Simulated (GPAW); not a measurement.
# The Li K edge of Li₂NH by site

Li₂NH in the trigonal space group R3m; a = 3.603 Å and c = 9.097 Å. The Li K edge was computed with LDA in GPAW, from dipole transitions into the empty bands. One of the 32 atoms of the repeated cell carries a full core hole. The lines are broadened by a Gaussian of 0.9 eV full width that widens to 3.5 eV at 25 eV.

Each curve counts energy from its own lowest empty level and is scaled to a mean of 1 over the first 20 eV.

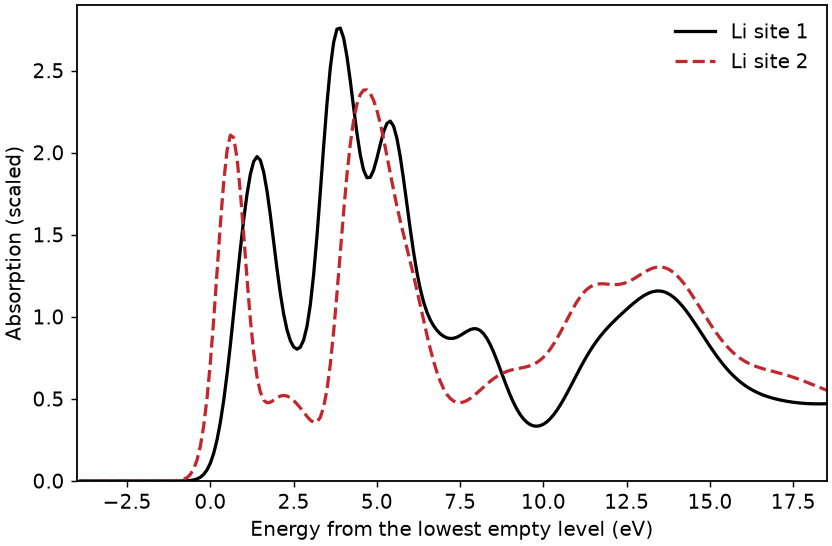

| site | nearest neighbours | strongest maximum (eV) |
| --- | --- | --- |
| Li 1 | four N at 2.07 to 2.29 Å, three H at 2.08 Å and three Li at 2.40 Å | 3.9 |
| Li 2 | one H at 1.76 Å | 4.7 |

The computed threshold of site 2 lies 0.82 eV below that of site 1; on a photon-energy axis the curves would be shifted by as much. The crystal has two inequivalent Li sites, all shown here. The cell is small for a core hole: its images are 7.2 Å away. At the upper end the intensity may be too low, as the partial waves used there are incomplete. Whether Li₂NH takes this structure at room conditions isn't tested here.

Measured cost of the runs behind these results (GPAW, LDA, Li2HN, cutoff 500 eV), all on 4 MPI ranks of Arm Neoverse V2, shared host:

| run | atoms | k-mesh | spectrum's k-mesh | empty bands | core hole | runs | wall time |
| --- | --- | --- | --- | --- | --- | --- | --- |
| SCF | 4 | 8×8×8 | – | – | – | 1 | 5.7 s |
| core-level spectrum | 32 | 4×4×4 | 5×5×5 | 165 | FCH | 2 | 7.6 to 7.7 min each |
